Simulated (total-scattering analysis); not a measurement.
# Thermal motion in rock-salt NiO

512 atoms of rock-salt NiO were heated step by step at zero pressure. The method: classical molecular dynamics, Morse and Coulomb pair potential with partial charges (Pedone, Malavasi, Menziani, Cormack and Segre, J. Phys. Chem. B 110, 11780 (2006)). On the left stands the X-ray G(r) at four temperatures, each an average over 5.2 ps, on the right the mean square displacement along one direction. The run at 2070 K is left out, neither a sound crystal nor a full liquid.

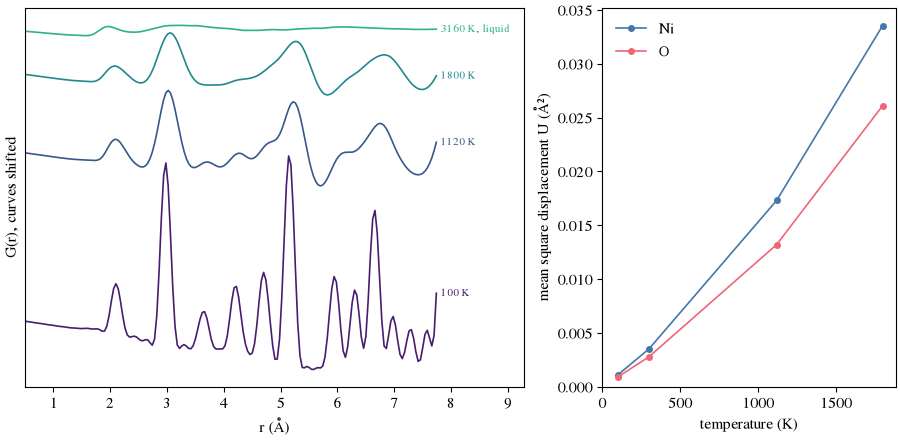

The peaks of G(r) are the distances between atoms; small ripples between them can come from the limited range of Q. Heating makes them wider and lower, since every atom swings further: U of Ni grows from 0.0035 Å² at 300 K to 0.034 Å² at 1800 K. Over that range T rises 6.0-fold and U between 9.4-fold (O) and 9.6-fold (Ni), more than in proportion, since the vibrations aren't quite harmonic. The motion is classical, so U goes to zero with the temperature; real atoms keep their zero-point motion. The crystal still holds at 1800 K, and the run at 3160 K is liquid. The melting point can't be read off from that: a small perfect crystal without a surface overheats, so it may even lie below 1800 K.

Unless a measurement is named, the values are calculated.

Cost of the run (LAMMPS, dynamics of 58046 steps in all, NiO, 512 atoms): 2 min of wall time on 1 thread of Arm Neoverse V2, shared host.
